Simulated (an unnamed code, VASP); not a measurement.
# Al: VASP beside the unnamed code, part 2 of 3

Aim: how closely do two programs agree when they are given the same cell, functional and k mesh? Of the first pair: The structure shown is the end of the VASP relaxation below. Valence electrons are named where the data sets of a main pair hold unlike numbers.

VASP 6.6.1 and the unnamed code.

So far: Starting point; VASP: relaxation, PBEsol.

## 3. The unnamed code: single point, PBEsol

Level of this step: the unnamed code beside VASP: Kohn-Sham DFT, plane waves, PBEsol (unnamed code).

The unnamed code runs on its default PAW (the set named soft_2) files.

The same cell, functional, mesh and smearing now go to the unnamed code, which takes its cutoff from its data sets.

Input file input.yaml:

```yaml
crystal:
  lattice:
    - [2.86350669, 0.0, 0.0]
    - [-5.72701338, 7.01413027, 0.0]
    - [0.0, 0.0, 26.3993477]
  atoms:
    - { symbol: Al, position: [0.69698051, 0.84849026, 0.72935899] }
    - { symbol: Al, position: [0.54571688, 0.52285844, 0.70030432] }
    - { symbol: Al, position: [0.37900522, 0.18950261, 0.67535858] }
    - { symbol: Al, position: [0.20928282, 0.85464141, 0.63807154] }
    - { symbol: Al, position: [0.03759009, 0.51879504, 0.60841325] }
    - { symbol: Al, position: [0.875, 0.1875, 0.57828064] }
    - { symbol: Al, position: [0.70833333, 0.85416667, 0.54696839] }
    - { symbol: Al, position: [0.54166667, 0.52083333, 0.51565613] }
    - { symbol: Al, position: [0.375, 0.1875, 0.48434387] }
    - { symbol: Al, position: [0.20833333, 0.85416667, 0.45303161] }
    - { symbol: Al, position: [0.04166667, 0.52083333, 0.42171936] }
    - { symbol: Al, position: [0.87907658, 0.18953829, 0.39158675] }
    - { symbol: Al, position: [0.70738385, 0.85369192, 0.36192846] }
    - { symbol: Al, position: [0.53766144, 0.51883072, 0.32464142] }
    - { symbol: Al, position: [0.37094979, 0.18547489, 0.29969568] }
    - { symbol: Al, position: [0.21968616, 0.85984308, 0.27064101] }
hamiltonian:
  xc: pbesol
  pseudopotentials: { kind: paw }
kpoints:
  mp_grid: { grid: [11, 11, 1] }
scf:
  occupations: { method: gaussian, width: 0.05 }
  n_extra_bands: 8
efield:
  axis: 3
  dipole_correction: true
  ramp_width: 0.04
output:
  forces: true
  eigenvalues: true
```

The run is started by

```console
> dft run input.yaml --threads 4 --pin off --max-ram 9216MiB --backend cpu --events-out ev --progress --plain --runs-dir out
```

Numbers of over 12 decimals in the logs are rounded to 6 here.

The program printed:

```text
scf.n_extra_bands = 8 over 24 filled bands (N_el = 48.0): the run solves 32 bands
Engine: dft, aarch64-unknown-linux-gnu
Pseudopotentials: kind: paw
Pseudopotential: Al, paw, valence charge 3, recommended cutoff 420 eV (normal), Al.paw
Functional definition: PBEsol
  exchange = pbesol_x
  correlation = pbesol_c
Crystal: 16 atoms, lattice volume = 530.231 Å³
Basis set: ecut = 420 eV, 10387 PW (Γ), exchange–correlation on 40×128×360 points (8 copies of the dense FFT grid, shifted against one another)
Bands: 32, of which v1, the nominal top of the filled ones, is band 24 counted from 1 (23 counted from 0)
Symmetry: 2 space group operations
k-points: 36 of 121 (time reversal used)
Non-local potential: Al, projectors of the file, l = 0: 2, l = 1: 2, l = 2: 1
PAW form: soft (Blöchl's): semilocal exchange-correlation on the pseudo side does not see the compensation charge
PAW frozen core: Al, regenerated for the run's functional, and the local potential with it (the file was generated under x = pbe(κ = 0.804, μ = 0.219515), c = pbe(β = 0.066725))
PAW one-centre angular grid: Al, 110 points (default); XC on 64 Gauss nodes
Initial density: superposition of atomic densities (neutral atoms: chi_scale 0, normalization atom), corrected by the library's trained network
Initial wavefunctions: pseudopotential atomic-orbital guess
Functional: x = pbesol(κ = 0.804, μ = 0.123457), c = pbesol(β = 0.046)
SCF iter   1: F=—  HF=-8390.030212 eV  |F-HF|=—  |Δ(HF+E_count)|=         —  Δρ=1.15e-3  dr2=1.50e-2  ethr=1.77e-3  p=0.000 e·Å  D=3.38e-10 V/Å  ΔV_dip=-0.00 eV  dr2_dipole=5.68e-10  V_vac-E_F(+/−)=4.04/4.04 eV  ⟨swp⟩=10.9  Hψ=7664  notcnv=0
efield: sawtooth ramp at fractional position 0.9800 (placed from the atoms, in the widest stretch of the axis that holds none; the zero of the levels goes with the place), width 0.0400; the density the first Hamiltonian is built on has a dipole p = 0.000 e·Å; the dipole correction subtracts the counter field D = 3.38e-10 V/Å, which shifts the + side's vacuum level by -0.00 eV against the − side's; the planar-averaged density in the ramp window peaks in size at 2.9e-5 e/Å³
preconditioner: auto → LDOS  [metal: Δε(μ)=0.012 eV  Ē_g=5.502 eV  σ=0.050 eV  W_gap=0.13  n_scr=46 (ndim 8)  ℏωp=11.2 eV  f_vac=0.401  D(μ)=6.39/eV (n_scr^D=30)  β→1.0]
SCF iter   2: F=—  HF=-8390.032478 eV  |F-HF|=—  |Δ(HF+E_count)|=   2.27e-3  Δρ=3.87e-4  dr2=3.36e-3  ethr=3.13e-5  p=-0.000 e·Å  D=-6.59e-6 V/Å  ΔV_dip=0.00 eV  dr2_dipole=8.52e-9  V_vac-E_F(+/−)=4.15/4.15 eV  ⟨swp⟩=2.8  Hψ=2920  notcnv=0  defer=65
SCF iter   3: F=—  HF=-8390.032205 eV  |F-HF|=—  |Δ(HF+E_count)|=   2.73e-4  Δρ=1.22e-4  dr2=3.05e-4  ethr=7.00e-6  p=-0.000 e·Å  D=-3.77e-6 V/Å  ΔV_dip=0.00 eV  dr2_dipole=1.72e-9  V_vac-E_F(+/−)=4.15/4.15 eV  ⟨swp⟩=2.3  Hψ=1820  notcnv=0  defer=65
SCF iter   4: F=—  HF=-8390.032187 eV  |F-HF|=—  |Δ(HF+E_count)|=   1.80e-5  Δρ=2.81e-5  dr2=1.26e-5  ethr=6.36e-7  p=-0.000 e·Å  D=-1.71e-6 V/Å  ΔV_dip=0.00 eV  dr2_dipole=7.33e-10  V_vac-E_F(+/−)=4.15/4.15 eV  ⟨swp⟩=2.6  Hψ=2006  notcnv=0  defer=65
SCF iter   5: F=—  HF=-8390.032277 eV  |F-HF|=—  |Δ(HF+E_count)|=   8.96e-5  Δρ=7.16e-6  dr2=7.66e-7  ethr=2.63e-8  p=-0.000 e·Å  D=-5.42e-7 V/Å  ΔV_dip=0.00 eV  dr2_dipole=1.79e-10  V_vac-E_F(+/−)=4.15/4.15 eV  ⟨swp⟩=2.6  Hψ=2069  notcnv=0  defer=65
SCF iter   6: F=-8390.032277 eV  HF=-8390.032277 eV  |F-HF|=1.44e-8  |Δ(HF+E_count)|=   3.61e-7  Δρ=1.85e-6  dr2=6.84e-8  ethr=2.08e-10  p=-0.000 e·Å  D=-1.74e-7 V/Å  ΔV_dip=0.00 eV  dr2_dipole=1.30e-11  V_vac-E_F(+/−)=4.15/4.15 eV  ⟨swp⟩=16.2  Hψ=7024  notcnv=0
SCF 1 converged in 6 iterations: F = -8390.032277 eV  dr2 = 6.84e-8
  greatest PAW one-centre occupation: 0.485 electrons in one spin orbital (limit 2), on the Al atom at site 0 (counted from 0), in its partial waves of l = 0
SCF converged after 6 iterations
Free energy (F): -8390.032277 eV
Harris-Foulkes:  -8390.032277 eV  (|F-HF|=1.44e-8)
Internal energy: -8390.024027 eV  (E = F + TS)
E sigma→0 (E₀):  -8390.028152 eV
Entropy (-TS):   -0.008250 eV (-0.516 meV/atom)
Fermi energy:    1.912973 eV
Dipole field:    D = -0.000003 V/Å  (p = -0.000009 e·Å, saw-weighted, corrected)
Work function:   Φ+ = 4.1549 eV   Φ− = 4.1548 eV
Levels:          The Fermi level and band energies are counted from a zero that moves with the ramp; work functions are not
--- Per-component energies (eV) ---
  E_band       = -113.741870
  E_kinetic    = 354.360201
  E_local      = -11275.350056  (includes V_loc(G=0)·N_el)
  E_nonlocal   = 167.622601
  E_hartree    = 5577.274828
  E_xc         = -623.464634
  E_vxc        = -457.323522  (∫ρ·V_xc dr)
  E_paw        = -7275.052555  (= ΣΔE_a)
  E_vpaw       = -57.625405  (= ΣTr[D̂ρ^β])
  E_aug_tail   = -0.000039  (compensation charges beyond the density's cutoff)
  E_efield     = 0.000000  (sawtooth field / dipole correction)
  E_vefield    = 0.000000  (∫n·V_field dr)
  E_ewald      = 4684.279403
  E_core_change = 0.306224  (= ΣΔE_core)
  E_smearing   = -0.008250  (= −TS)
  E_closure    = 0.000000  (closes the sum)
  Σ components = -8390.032277   (vs F -8390.032277, Δ=0.00e0)
--- Forces (eV/Å), atoms counted from 1 ---
  atom   1  Al     0.00000000    -0.00472716    -0.00784026
  atom   2  Al     0.00000000    -0.01619417    -0.00540945
  atom   3  Al    -0.00000000    -0.00011703    -0.02605883
  atom   4  Al    -0.00000000    -0.01002170    -0.00183775
  atom   5  Al    -0.00000000     0.00233539    -0.02807581
  atom   6  Al     0.00000000     0.00827076     0.07691760
  atom   7  Al    -0.00000000     0.01305003    -0.06153977
  atom   8  Al    -0.00000000    -0.07485733    -0.09057101
  atom   9  Al     0.00000000     0.07485720     0.09057249
  atom  10  Al     0.00000000    -0.01304778     0.06154392
  atom  11  Al    -0.00000000    -0.00827704    -0.07691459
  atom  12  Al     0.00000000    -0.00233456     0.02806998
  atom  13  Al     0.00000000     0.01003246     0.00183507
  atom  14  Al     0.00000000     0.00010741     0.02605631
  atom  15  Al    -0.00000000     0.01619435     0.00541446
  atom  16  Al    -0.00000000     0.00473089     0.00783847
  max |Σ_I F_I| component: 1.71e-6 eV/Å
--- Band table (eV; the first three rows and the last of 36) ---
  k-point 0: bands = [... 20 lower, 1.5190, 2.1537, 2.4696, 2.5157, 2.9230, 2.9732, 3.1142, 3.6303, ... 4 higher]
  k-point 1: bands = [... 20 lower, 1.4641, 1.5088, 2.0713, 2.2605, 2.9182, 3.1713, 3.4450, 3.5426, ... 4 higher]
  k-point 2: bands = [... 20 lower, 0.8066, 1.0773, 1.7319, 1.9864, 2.5501, 2.9337, 3.2524, 3.7408, ... 4 higher]
  k-point 35: bands = [... 20 lower, 0.8349, 1.0942, 1.3396, 1.5123, 1.9810, 2.0869, 2.2203, 2.3292, ... 4 higher]
```

Elapsed: 15 s, on 4 threads of Arm Neoverse V1, shared host; peak memory 1.1 GiB.

The column dr2 measures how far the density is from self-consistency, as an energy; F and HF (Harris–Foulkes) agree once it is small.

## 4. Differences

Known differences besides the potentials themselves: the cutoff is 420 eV in the unnamed code and 300 eV in VASP (PREC = Normal, projectors in real space); the unnamed code makes its cores anew for this functional, VASP keeps those of its PBE data sets; VASP leaves aspherical gradient terms in its spheres out (LASPH is not set), the unnamed code keeps them. Total energies have different zeros and are not compared.

Forces on 8 of the 16 atoms, those with the largest forces and the largest differences (eV/Å; atoms numbered as in POSCAR):

| atom | unnamed code x, y, z | VASP x, y, z |
| --- | --- | --- |
| Al5 | 0.000, 0.002, -0.028 | 0.000, 0.006, -0.019 |
| Al6 | 0.000, 0.008, 0.077 | 0.000, 0.012, 0.072 |
| Al7 | 0.000, 0.013, -0.062 | 0.000, 0.012, -0.062 |
| Al8 | 0.000, -0.075, -0.091 | 0.000, -0.077, -0.098 |
| Al9 | 0.000, 0.075, 0.091 | 0.000, 0.077, 0.098 |
| Al10 | 0.000, -0.013, 0.062 | 0.000, -0.012, 0.062 |
| Al11 | 0.000, -0.008, -0.077 | 0.000, -0.012, -0.072 |
| Al12 | 0.000, -0.002, 0.028 | 0.000, -0.006, 0.019 |

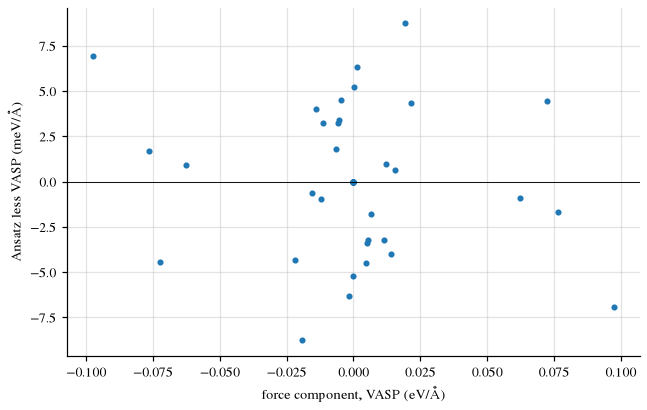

Difference of the force components against their size.

The forces differ by 3.6 meV/Å r.m.s., which is 10.8 % of the r.m.s. force of 0.033 eV/Å (both taken over all components, held atoms included). VASP's last cycles still show a density residual of 3e-02, so its state may not be settled. With vacuum in the cell, a pressure given here is an average over mostly empty space and none of the material.

## 5. The unnamed code: band structure, PBEsol

A single point gives forces, pressure and levels at one fixed geometry, so differences don't come from the geometry; what else differs is listed under the comparison.

Input file input.yaml:

```yaml
crystal:
  lattice:
    - [2.8635066922, 0.0, 0.0]
    - [-5.7270133843, 7.0141302708, 0.0]
    - [0.0, 0.0, 26.3993476966]
  atoms:
    - { symbol: Al, position: [0.6969805101, 0.8484902556, 0.7293589874] }
    - { symbol: Al, position: [0.5457168795, 0.5228584392, 0.7003043171] }
    - { symbol: Al, position: [0.3790052227, 0.1895026113, 0.6753585802] }
    - { symbol: Al, position: [0.2092828182, 0.8546414096, 0.6380715448] }
    - { symbol: Al, position: [0.0375900899, 0.5187950445, 0.6084132539] }
    - { symbol: Al, position: [0.875, 0.1875, 0.578280644] }
    - { symbol: Al, position: [0.708333333, 0.854166667, 0.546968387] }
    - { symbol: Al, position: [0.541666667, 0.520833333, 0.515656129] }
    - { symbol: Al, position: [0.375, 0.1875, 0.484343871] }
    - { symbol: Al, position: [0.208333333, 0.854166667, 0.453031613] }
    - { symbol: Al, position: [0.041666667, 0.520833333, 0.421719356] }
    - { symbol: Al, position: [0.8790765771, 0.1895382885, 0.3915867461] }
    - { symbol: Al, position: [0.7073838478, 0.8536919244, 0.3619284552] }
    - { symbol: Al, position: [0.5376614443, 0.5188307217, 0.3246414198] }
    - { symbol: Al, position: [0.3709497875, 0.1854748938, 0.2996956829] }
    - { symbol: Al, position: [0.2196861559, 0.8598430784, 0.2706410126] }
hamiltonian:
  xc: pbesol
  pseudopotentials: { kind: paw }
kpoints:
  mp_grid: { grid: [11, 11, 1] }
  band_path:
    path:
      - [0.0, 0.0, 0.0]
      - [0.07692, -0.15385, 0.0]
      - [0.15385, -0.30769, 0.0]
      - [0.26923, -0.53846, 0.0]
      - [0.34615, -0.69231, 0.0]
      - [0.42308, -0.84615, 0.0]
      - [0.5, -1.0, 0.0]
      - [0.5, -0.92308, 0.0]
      - [0.5, -0.80769, 0.0]
      - [0.5, -0.73077, 0.0]
      - [0.5, -0.65385, 0.0]
      - [0.5, -0.53846, 0.0]
      - [0.5, -0.5, 0.0]
      - [0.42308, -0.34615, 0.0]
      - [0.30769, -0.11538, 0.0]
      - [0.23077, 0.03846, 0.0]
      - [0.11538, 0.26923, 0.0]
      - [0.03846, 0.42308, 0.0]
      - [0.0, 0.5, 0.0]
      - [0.0, 0.38462, 0.0]
      - [0.0, 0.30769, 0.0]
      - [0.0, 0.23077, 0.0]
      - [0.0, 0.11538, 0.0]
      - [0.0, 0.03846, 0.0]
      - [0.03846, -0.03846, 0.0]
      - [0.11538, -0.11538, 0.0]
      - [0.19231, -0.19231, 0.0]
      - [0.30769, -0.30769, 0.0]
      - [0.38462, -0.38462, 0.0]
      - [0.5, -0.5, 0.0]
    npoints: 1
scf:
  occupations: { method: gaussian, width: 0.05 }
  n_extra_bands: 14
efield:
  axis: 3
  dipole_correction: true
  ramp_width: 0.04
output:
  forces: true
  eigenvalues: true
  write_density: true
  write_potential: true
  elf: true
  volumetric_format: npy
```

The program printed:

```text
[...]
Crystal: 16 atoms, lattice volume = 530.231 Å³
Basis set: ecut = 420 eV, 10387 PW (Γ), exchange–correlation on 40×128×360 points (8 copies of the dense FFT grid, shifted against one another)
Bands: 38, of which v1, the nominal top of the filled ones, is band 24 counted from 1 (23 counted from 0)
Symmetry: 2 space group operations
[...]
k-point 0: bands = [... 20 lower, 1.5190, 2.1537, 2.4696, 2.5157, 2.9230, 2.9732, 3.1142, 3.6303, ... 10 higher]
  k-point 1: bands = [... 20 lower, 1.4641, 1.5088, 2.0713, 2.2605, 2.9182, 3.1713, 3.4450, 3.5426, ... 10 higher]
  k-point 2: bands = [... 20 lower, 0.8066, 1.0773, 1.7319, 1.9864, 2.5501, 2.9337, 3.2524, 3.7408, ... 10 higher]
  k-point 35: bands = [... 20 lower, 0.8349, 1.0942, 1.3396, 1.5123, 1.9810, 2.0869, 2.2203, 2.3292, ... 10 higher]
[key lines of the parts left out:]
SCF converged after 6 iterations
Free energy (F): -8390.032277 eV
Fermi energy:    1.912976 eV
Dipole field:    D = -0.000004 V/Å  (p = -0.000013 e·Å, saw-weighted, corrected)
Work function:   Φ+ = 4.1548 eV   Φ− = 4.1547 eV
```

Wall time 35 s (4 threads); peak memory 1.2 GiB; 2.3 min of CPU time.

(Continued in part 3 of 3.)

[Lines on the potential files, build, host, timing and source positions are cut from VASP's logs without a mark.]

[Logs are printed without paths, hosts, clocks, repeated set-up lines and the standing remarks that a program may print on its own settings, such as how far it seeks lower states.]

[Hosts, paths, dates, database ids (printed as entryN), source tags and the programs' standing remarks are cut or masked in the printed files.]
